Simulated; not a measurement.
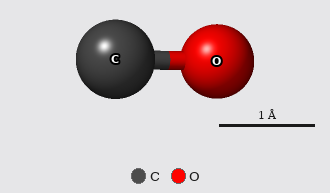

Figure 1. The structure as given in the input (ball-and-stick view, seen at a tilt). Bond lengths as drawn: C–O 1.12 Å.

Run report: CO, geometry relaxation

System: CO.
Method: RKS PBE0-D4/def2-TZVP.

Input file
```yaml
crystal:
  periodic: [false, false, false]
  atoms:
    - {symbol: C, position_ang: [0.131543, -0.638231, -2.504679]}
    - {symbol: O, position_ang: [-0.388981, -0.067121, -3.319556]}
basis:
  gaussian: {orbitals: def2-TZVP}
hamiltonian: {xc: pbe0, dispersion: d4}
relax: {f_tol: 0.005, max_steps: 200}
```

Hardware: 4 threads of Arm Neoverse V1, 23 GiB of memory available, shared host.

Launch command:
```bash
dft run in.yaml --threads 4 --pin off --events-out ev --progress --plain --max-ram 9574MiB
```

The program's output
```
Functional definition: PBE0
  name "PBE0"
  cite "Adamo & Barone, J. Chem. Phys. 110, 6158 (1999) doi:10.1063/1.478522"
  cite "Perdew, Burke & Ernzerhof, Phys. Rev. Lett. 77, 3865 (1996) doi:10.1103/PhysRevLett.77.3865"
  parent pbe
  parameter a = 0.25
  parameter kappa = 0.804
  parameter beta = 0.06672455060314922
  exchange = (1 - a)*pbe_x(kappa = kappa, mu = beta*pi^2/3) + a*exact_x
  correlation = pbe_c(beta = beta)
331 factors; their error is unknown
mean field evaluation 1: about -3079.5648 eV, gradient 3.3e1 eV
mean field evaluation 2: about -3075.8318 eV, gradient 5.7e1 eV
mean field evaluation 4: about -3081.1592 eV, gradient 6.3e-1 eV
mean field evaluation 8: about -3081.1718 eV, gradient 1.5e-1 eV
mean field -3081.17183535 eV, -113.2309764557 hartree, gradient 2.2e-5 eV, S^2 0.000000; 0 other end points of the search recorded, 0 dependent functions left out
the calculation of the forces begins
reference -3081.17185129 eV, -113.2309770417 hartree; 7, 7 occupied and 55, 55 virtual orbitals, 331 factors
relax step   1: F+E_penalty+E_count = -3081.18043498 eV  Δ(F+E_penalty+E_count) = +0.000e0 eV  max|allowed force component| = 3.521e-2 eV/Å  Δτ_max = 0.0000 Å  (23 SCF iters, accepted)
these checks for a lower state are left out or cut short: starts, cluster_reference, orbital_swaps, neighbouring_geometries, increment
331 factors; their error is unknown
mean field evaluation 16: about -3081.1600 eV, gradient 1.7e-1 eV
mean field -3081.17184466 eV, -113.2309767980 hartree, gradient 1.9e-5 eV, S^2 0.000000; 0 other end points of the search recorded, 0 dependent functions left out
the calculation of the forces begins
reference -3081.17186061 eV, -113.2309773841 hartree; 7, 7 occupied and 55, 55 virtual orbitals, 331 factors
relax step   2: F+E_penalty+E_count = -3081.18044427 eV  Δ(F+E_penalty+E_count) = -9.285e-6 eV  max|allowed force component| = 6.433e-4 eV/Å  Δτ_max = 0.0002 Å  (28 SCF iters, accepted)
331 factors; their error is unknown
mean field evaluation 32: about -3075.8169 eV, gradient 5.7e1 eV
mean field -3081.17184466 eV, -113.2309767980 hartree, gradient 1.9e-5 eV, S^2 0.000000; 1 other end points of the search recorded, 0 dependent functions left out
the calculation of the forces begins
reference -3081.17186061 eV, -113.2309773841 hartree; 7, 7 occupied and 55, 55 virtual orbitals, 331 factors
Total energy: -3081.18046021 eV, -113.2312934137 hartree
Atom 0 at     0.131633    -0.638330    -2.504538 Å, force    -0.000411     0.000451    -0.000643 eV/Å
Atom 1 at    -0.389071    -0.067022    -3.319697 Å, force     0.000411    -0.000451     0.000643 eV/Å
Dipole moment:    -0.012325     0.013523    -0.019295 e Å
```

Trajectory as extended XYZ (Å, eV, eV/Å), 2 frames, from step=1 to step=2
```
2
Properties=species:S:1:pos:R:3:forces:R:3 step=1 energy=-3081.18044
C     0.1315   -0.6382   -2.5047    0.0225  -0.0247   0.0352
O    -0.3890   -0.0671   -3.3196   -0.0225   0.0247  -0.0352
2
Properties=species:S:1:pos:R:3:forces:R:3 step=2 energy=-3081.18044
C     0.1316   -0.6383   -2.5045   -0.0004   0.0005  -0.0006
O    -0.3891   -0.0670   -3.3197    0.0004  -0.0005   0.0006
```

Key numbers

```tsv
quantity	value
outcome	converged
total energy	−3081.1805 eV
mean-field energy	−3081.1719 eV
dispersion energy	−0.0086 eV
SCF solution under orbital rotations	stable
largest force (length of the vector) at the end	0.001 eV/Å
dipole moment	0.13 D
wall time	0.7 s (CPU time 1.8 s)
peak memory	0.45 GiB
```
